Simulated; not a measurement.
# The band structure of Si by LDA and HSE06

Si (space group Fd3̄m, No. 227), a = 5.427 Å. The same cell and path were run with LDA and HSE06. Each set has its zero at its own valence-band top.

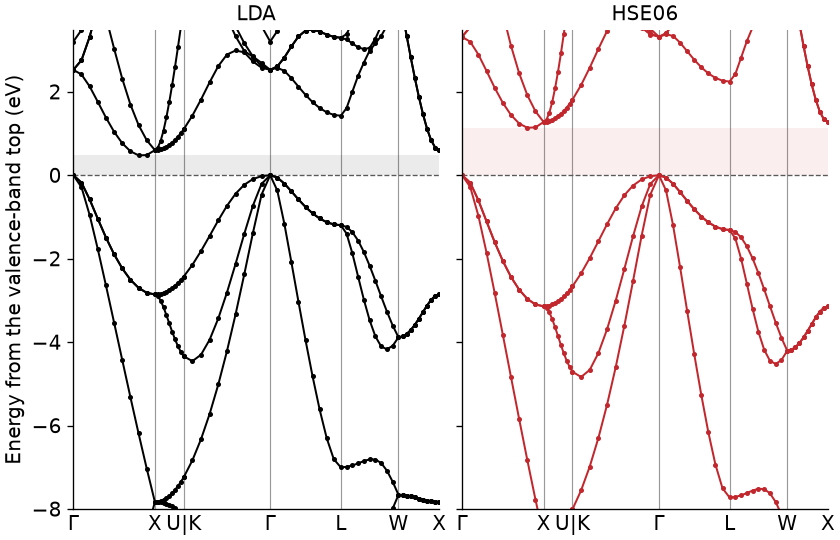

| functional | gap on the path (eV) | smallest vertical gap (eV) | valence top | conduction bottom |
| --- | --- | --- | --- | --- |
| LDA | 0.48 | 2.53 | Γ | between X and Γ (about 20 % of the way from X) |
| HSE06 | 1.14 | 3.32 | Γ | between X and Γ (about 20 % of the way from X) |

HSE06 gives the widest gap on this path, 1.14 eV, and LDA the narrowest, 0.48 eV: 0.66 eV apart. Both band edges stay at the same points.

The crystal structure behind this run, an ordinary form of Si, was measured under non-ambient conditions.

Values given without a source come from calculations.

Measured cost of the runs behind these results (SCF and bands, Si, 2 atoms, cutoff 420 eV), all on 12 threads of Arm Neoverse V2, shared host:

| level | k-mesh | wall time |
| --- | --- | --- |
| LDA | 8×8×8 | 0.8 s |
| HSE06 | 6×6×6 | 26 s |
